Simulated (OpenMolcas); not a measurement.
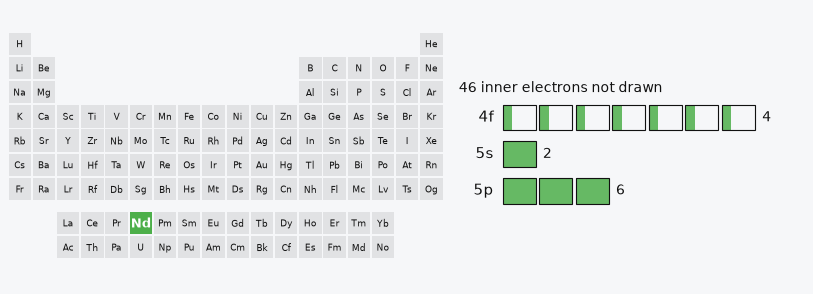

Left, the place of neodymium in the periodic table; right, the outer shells of the leading configuration of the lowest level: a box for each of the 2l + 1 orbitals, shaded by the share of the shell that is filled, with the electron count at the right.

Nd²⁺: multiconfigurational calculation (part 1 of 2)

- system: Nd²⁺, among 6 point charges of −1 e at 3.18 Å, octahedron (Oh), whose field is part of the energies.
- method: state-averaged CASSCF, active space 4 electrons in the shell 4f, basis ANO-RCC-VDZP, DKH2 scalar Hamiltonian, spin-orbit coupling by RASSI with atomic mean-field integrals (OpenMolcas)

## Summary

- outcome: converged
- energy of the lowest spin-free term: −9617.46483 hartree
- energy of the lowest spin-orbit level: −9617.47969 hartree
- largest spread among components of a term: 0.1 cm⁻¹
- hardware: 1 thread of Intel Xeon (Sapphire Rapids), 288 GiB of memory available, shared host
- wall time: 93 s

## Notes

Without dynamic correlation the splittings between terms come out too large, often by 20 to 50 %. Caveats: high states of lower spin left out of the spin-orbit mixing; point charges have no covalency; spin-free states above about 34,000 cm⁻¹ are left out of the spin-orbit step.

## The input
```
&GATEWAY
Coord
1

Nd 0.0 0.0 0.0
Basis=ANO-RCC-VDZP
Group=XYZ
NoMove
AngMom=0.0 0.0 0.0
AMFI
XField
3 Angstrom 0
3.180000 0.000000 0.000000 -1.000000
0.000000 3.180000 0.000000 -1.000000
0.000000 0.000000 3.180000 -1.000000
&SEWARD
&RASSCF
FileOrb=start.orb
Symmetry=1
Spin=5
nActEl=4 0 0
Inactive=15 12
Ras2=0 7
CIRoot=35 35 1
SDav=35
CIMx=300
Iter=120 100
PrWF=0.3
OrbListing=Nothing
MaxOrb=0
>>> COPY $Project.JobIph JOB001
&RASSCF
FileOrb=start.orb
Symmetry=1
Spin=3
nActEl=4 0 0
Inactive=15 12
Ras2=0 7
CIRoot=162 162 1
SDav=210
CIMx=300
Iter=120 100
PrWF=0.3
OrbListing=Nothing
MaxOrb=0
CIOnly
>>> COPY $Project.JobIph JOB002
&RASSCF
FileOrb=start.orb
Symmetry=1
Spin=1
nActEl=4 0 0
Inactive=15 12
Ras2=0 7
CIRoot=162 162 1
SDav=196
CIMx=300
Iter=120 100
PrWF=0.3
OrbListing=Nothing
MaxOrb=0
CIOnly
>>> COPY $Project.JobIph JOB003
&RASSI
NrOfJobIphs=3 32 106 31
1 2 3 4 5 6 7 8 9 10 11 12 13 14 15 16 17 18 19 20 21 22 23 24 25 26 27
28 29 30 31 32
1 2 3 4 5 6 7 8 9 10 11 12 13 14 15 16 17 18 19 20 21 22 23 24 25 26 27
28 29 30 31 32 33 34 35 36 37 38 39 40 41 42 43 44 45 46 47 48 49 50 51
52 53 54 55 56 57 58 59 60 61 62 63 64 65 66 67 68 69 70 71 72 73 74 75
76 77 78 79 80 81 82 83 84 85 86 87 88 89 90 91 92 93 94 95 96 97 98 99
100 101 102 103 104 105 106
1 2 3 4 5 6 7 8 9 10 11 12 13 14 15 16 17 18 19 20 21 22 23 24 25 26 27
28 29 30 31
IphNames
JOB001
JOB002
JOB003
EJob
SpinOrbit
DIPRint=1.0
SOCoupling=1000.0
Subsets=2
Property=9
'ANGMOM' 1 'ANGMOM' 2 'ANGMOM' 3 'MLTPL  1' 1 'MLTPL  1' 2 'MLTPL  1' 3
'AMFI' 1 'AMFI' 2 'AMFI' 3
SOProperty=3
'ANGMOM' 1 'ANGMOM' 2 'ANGMOM' 3
```

The file start.orb holds starting orbitals from an earlier step. A driver script formed the levels outside the program, from RASSI's spin-orbit matrix and the active-space energies, averaged over the components of each term or state.

Command:
```bash
OMP_NUM_THREADS=1 MOLCAS_MEM=2252 MOLCAS_PROJECT=a pymolcas a.inp > a.log  # once for each step of the input, in one work folder
```

## Output (extracts)
```
--- SEWARD ---
Basis set label: ND.ANO-RCC...7S6P4D2F1G.

      Electronic valence basis set:
      ------------------
      Associated Effective Charge  60.000000 au
      Associated Actual Charge     60.000000 au
      Nuclear Model: Point charge

      Shell  nPrim  nBasis  Cartesian Spherical Contaminant
         s      25       7        X
         p      22       6        X
         d      15       4                 X
         f      11       2                 X
         g       4       1                 X
                  Relativistic Douglas-Kroll-Hess integrals:
                    - DKH order of Hamiltonian: 2
                    - DKH order of Properties : 0
                  Atomic mean-field integrals
--- RASSCF ---
Wave function specifications:
      -----------------------------

      Number of closed shell electrons          54
      Number of electrons in active shells       4
      Max number of holes in RAS1 space          0
      Max nr of electrons in RAS3 space          0
      Number of inactive orbitals               27
      Number of active orbitals                  7
      Number of secondary orbitals              34
      Spin quantum number                      2.0
      State symmetry                             1
Orbital specifications:
      -----------------------

      Symmetry species                           1   2
                                                ag  au
      Frozen orbitals                            0   0
      Inactive orbitals                         15  12
      Active orbitals                            0   7
      RAS1 orbitals                              0   0
      RAS2 orbitals                              0   7
      RAS3 orbitals                              0   0
      Secondary orbitals                        21  13
      Deleted orbitals                           0   0
      Number of basis functions                 36  32
      Number of CSFs                            35
      Number of root(s) required                35
      Iter CI   SX   CI       RASSCF       Energy    max ROT     max BLB   max BLB  Level Ln srch  Step   QN
          iter iter root      energy       change     param      element    value   shift minimum  type update
 Nr of preliminary CI iterations:   1
      Total energies have been shifted. Add                -9000.00 au
        1   1    7    0  -617.39442497    0.00E+00   3.53E-02   15  17 1  4.29E-02*  0.70   0.00    SX    NO
        2   1    6    0  -617.40273532   -8.31E-03* -8.08E-03   10  23 1 -2.81E-02*  0.60   0.00    SX    NO
        3   1    7    0  -617.40372635   -9.91E-04*  4.80E-03   14  27 1  7.26E-03*  0.63   0.00    SX    NO
        4   1    7    0  -617.40388168   -1.55E-04* -1.28E-03   11  24 1 -3.77E-03*  0.62   0.00    SX    NO
        5   1    6    0  -617.40390543   -2.37E-05*  4.98E-04   12  25 1  1.19E-03*  0.63   0.77    QN   YES
        6   1    5    0  -617.40390963   -4.20E-06*  1.39E-04   10  20 2  3.67E-04*  0.63   1.17    QN   YES
        7   1    4    0  -617.40390997   -3.43E-07*  5.56E-05   10  20 2  1.25E-04*  0.63   1.27    QN   YES
        8   1    4    0  -617.40391000   -2.87E-08*  4.39E-06   15  16 1 -1.57E-05   0.63   1.08    QN   YES
        9   1    3    0  -617.40391000   -6.09E-10  -2.11E-06   15  16 1 -7.90E-06   0.63   1.22    QN   YES
      Convergence after  9 iterations
       10   1    3    0  -617.40391000   -5.46E-11  -2.11E-06   15  16 1 -1.14E-06   0.63   1.22    QN   YES
      Natural orbitals and occupation numbers for root  1
      sym 2:   0.501176   0.794914   0.567186   0.501176   0.501176   0.567186   0.567186
      Natural orbitals and occupation numbers for root  2
      sym 2:   0.251704   0.901254   0.790130   0.367717   0.550332   0.459317   0.679545
      Natural orbitals and occupation numbers for root  3
      sym 2:   0.635562   0.775037   0.307487   0.518669   0.455132   0.809440   0.498674
::    RASSCF root number  1 Total energy:  -9617.46483063
::    RASSCF root number  2 Total energy:  -9617.46477615
::    RASSCF root number  3 Total energy:  -9617.46477615
::    RASSCF root number  4 Total energy:  -9617.46477615
::    RASSCF root number  5 Total energy:  -9617.46473414
::    RASSCF root number  6 Total energy:  -9617.46473414
::    RASSCF root number  7 Total energy:  -9617.46473414
::    RASSCF root number  8 Total energy:  -9617.46439799
::    RASSCF root number  9 Total energy:  -9617.46439799
::    RASSCF root number 10 Total energy:  -9617.46439797
::    RASSCF root number 11 Total energy:  -9617.46439797
::    RASSCF root number 12 Total energy:  -9617.46439797
::    RASSCF root number 13 Total energy:  -9617.46439796
::    RASSCF root number 14 Total energy:  -9617.40430917
::    RASSCF root number 15 Total energy:  -9617.40399775
::    RASSCF root number 16 Total energy:  -9617.40399775
::    RASSCF root number 17 Total energy:  -9617.40399775
::    RASSCF root number 18 Total energy:  -9617.40392098
::    RASSCF root number 19 Total energy:  -9617.40368844
::    RASSCF root number 20 Total energy:  -9617.40368844
::    RASSCF root number 21 Total energy:  -9617.40368844
::    RASSCF root number 22 Total energy:  -9617.36969963
::    RASSCF root number 23 Total energy:  -9617.36944899
::    RASSCF root number 24 Total energy:  -9617.36944899
::    RASSCF root number 25 Total energy:  -9617.36944899
::    RASSCF root number 26 Total energy:  -9617.36926365
::    RASSCF root number 27 Total energy:  -9617.36926365
::    RASSCF root number 28 Total energy:  -9617.36883375
::    RASSCF root number 29 Total energy:  -9617.36883375
::    RASSCF root number 30 Total energy:  -9617.36883375
--- RASSCF ---
Wave function specifications:
      -----------------------------

      Number of closed shell electrons          54
      Number of electrons in active shells       4
      Max number of holes in RAS1 space          0
      Max nr of electrons in RAS3 space          0
      Number of inactive orbitals               27
      Number of active orbitals                  7
      Number of secondary orbitals              34
      Spin quantum number                      1.0
      State symmetry                             1
Orbital specifications:
      -----------------------

      Symmetry species                           1   2
                                                ag  au
      Frozen orbitals                            0   0
      Inactive orbitals                         15  12
      Active orbitals                            0   7
      RAS1 orbitals                              0   0
      RAS2 orbitals                              0   7
      RAS3 orbitals                              0   0
      Secondary orbitals                        21  13
      Deleted orbitals                           0   0
      Number of basis functions                 36  32
      Number of CSFs                           210
      Number of root(s) required               162
      Iter CI   SX   CI       RASSCF       Energy    max ROT     max BLB   max BLB  Level Ln srch  Step   QN
          iter iter root      energy       change     param      element    value   shift minimum  type update
 Nr of preliminary CI iterations:   1
        1   1    0    0 -9617.32190346    0.00E+00   0.00E+00   15  28 2 -7.20E-03*  0.00   0.00    SX    NO
      Natural orbitals and occupation numbers for root  1
      sym 2:   0.551507   0.582336   0.572815   0.561132   0.566372   0.586698   0.579140
      Natural orbitals and occupation numbers for root  2
      sym 2:   0.572779   0.579140   0.560864   0.566568   0.551428   0.582395   0.586826
      Natural orbitals and occupation numbers for root  3
      sym 2:   0.579142   0.588885   0.584041   0.567294   0.550420   0.558235   0.571983
::    RASSCF root number  1 Total energy:  -9617.39283630
::    RASSCF root number  2 Total energy:  -9617.39283630
::    RASSCF root number  3 Total energy:  -9617.39283630
::    RASSCF root number  4 Total energy:  -9617.39282401
::    RASSCF root number  5 Total energy:  -9617.39282401
::    RASSCF root number  6 Total energy:  -9617.39282401
::    RASSCF root number  7 Total energy:  -9617.39274362
::    RASSCF root number  8 Total energy:  -9617.39271004
::    RASSCF root number  9 Total energy:  -9617.39271004
::    RASSCF root number 10 Total energy:  -9617.39271004
::    RASSCF root number 11 Total energy:  -9617.39269314
::    RASSCF root number 12 Total energy:  -9617.39269314
::    RASSCF root number 13 Total energy:  -9617.39266963
::    RASSCF root number 14 Total energy:  -9617.39266963
::    RASSCF root number 15 Total energy:  -9617.39266963
::    RASSCF root number 16 Total energy:  -9617.37302051
::    RASSCF root number 17 Total energy:  -9617.37302051
::    RASSCF root number 18 Total energy:  -9617.37302051
::    RASSCF root number 19 Total energy:  -9617.37294486
::    RASSCF root number 20 Total energy:  -9617.37294486
::    RASSCF root number 21 Total energy:  -9617.37248682
::    RASSCF root number 22 Total energy:  -9617.37248682
::    RASSCF root number 23 Total energy:  -9617.37248682
::    RASSCF root number 24 Total energy:  -9617.37233413
::    RASSCF root number 25 Total energy:  -9617.37233413
::    RASSCF root number 26 Total energy:  -9617.37233413
::    RASSCF root number 27 Total energy:  -9617.36521435
::    RASSCF root number 28 Total energy:  -9617.36521435
::    RASSCF root number 29 Total energy:  -9617.36521435
::    RASSCF root number 30 Total energy:  -9617.36496424
--- RASSCF ---
Wave function specifications:
      -----------------------------

      Number of closed shell electrons          54
      Number of electrons in active shells       4
      Max number of holes in RAS1 space          0
      Max nr of electrons in RAS3 space          0
      Number of inactive orbitals               27
      Number of active orbitals                  7
      Number of secondary orbitals              34
      Spin quantum number                      0.0
      State symmetry                             1
Orbital specifications:
      -----------------------

      Symmetry species                           1   2
                                                ag  au
      Frozen orbitals                            0   0
      Inactive orbitals                         15  12
      Active orbitals                            0   7
      RAS1 orbitals                              0   0
      RAS2 orbitals                              0   7
      RAS3 orbitals                              0   0
      Secondary orbitals                        21  13
      Deleted orbitals                           0   0
      Number of basis functions                 36  32
      Number of CSFs                           196
      Number of root(s) required               162
      Iter CI   SX   CI       RASSCF       Energy    max ROT     max BLB   max BLB  Level Ln srch  Step   QN
          iter iter root      energy       change     param      element    value   shift minimum  type update
 Nr of preliminary CI iterations:   1
        1   1    0    0 -9617.26097041    0.00E+00   0.00E+00   15  28 2 -1.25E-02*  0.00   0.00    SX    NO
      Natural orbitals and occupation numbers for root  1
      sym 2:   0.362328   0.383624   0.674037   0.368554   0.693861   0.680720   0.836875
      Natural orbitals and occupation numbers for root  2
      sym 2:   0.813899   0.383624   0.560652   0.551457   0.295187   0.810186   0.584995
      Natural orbitals and occupation numbers for root  3
      sym 2:   0.399974   0.562530   0.387741   0.657505   0.770874   0.689488   0.531887
::    RASSCF root number  1 Total energy:  -9617.34883129
::    RASSCF root number  2 Total energy:  -9617.34883129
::    RASSCF root number  3 Total energy:  -9617.34883065
::    RASSCF root number  4 Total energy:  -9617.34883065
::    RASSCF root number  5 Total energy:  -9617.34883065
::    RASSCF root number  6 Total energy:  -9617.34882624
::    RASSCF root number  7 Total energy:  -9617.34882624
::    RASSCF root number  8 Total energy:  -9617.34882624
::    RASSCF root number  9 Total energy:  -9617.34873963
::    RASSCF root number 10 Total energy:  -9617.34873963
::    RASSCF root number 11 Total energy:  -9617.34873619
::    RASSCF root number 12 Total energy:  -9617.34873619
::    RASSCF root number 13 Total energy:  -9617.34873619
::    RASSCF root number 14 Total energy:  -9617.34873223
::    RASSCF root number 15 Total energy:  -9617.34873223
::    RASSCF root number 16 Total energy:  -9617.34873223
::    RASSCF root number 17 Total energy:  -9617.34872404
::    RASSCF root number 18 Total energy:  -9617.33563161
::    RASSCF root number 19 Total energy:  -9617.33563161
::    RASSCF root number 20 Total energy:  -9617.33561918
::    RASSCF root number 21 Total energy:  -9617.33561918
::    RASSCF root number 22 Total energy:  -9617.33561918
::    RASSCF root number 23 Total energy:  -9617.32611668
::    RASSCF root number 24 Total energy:  -9617.32611668
::    RASSCF root number 25 Total energy:  -9617.32611668
::    RASSCF root number 26 Total energy:  -9617.32545209
::    RASSCF root number 27 Total energy:  -9617.32545209
::    RASSCF root number 28 Total energy:  -9617.32520764
::    RASSCF root number 29 Total energy:  -9617.32520764
::    RASSCF root number 30 Total energy:  -9617.32520764
```

(Continued in part 2.)
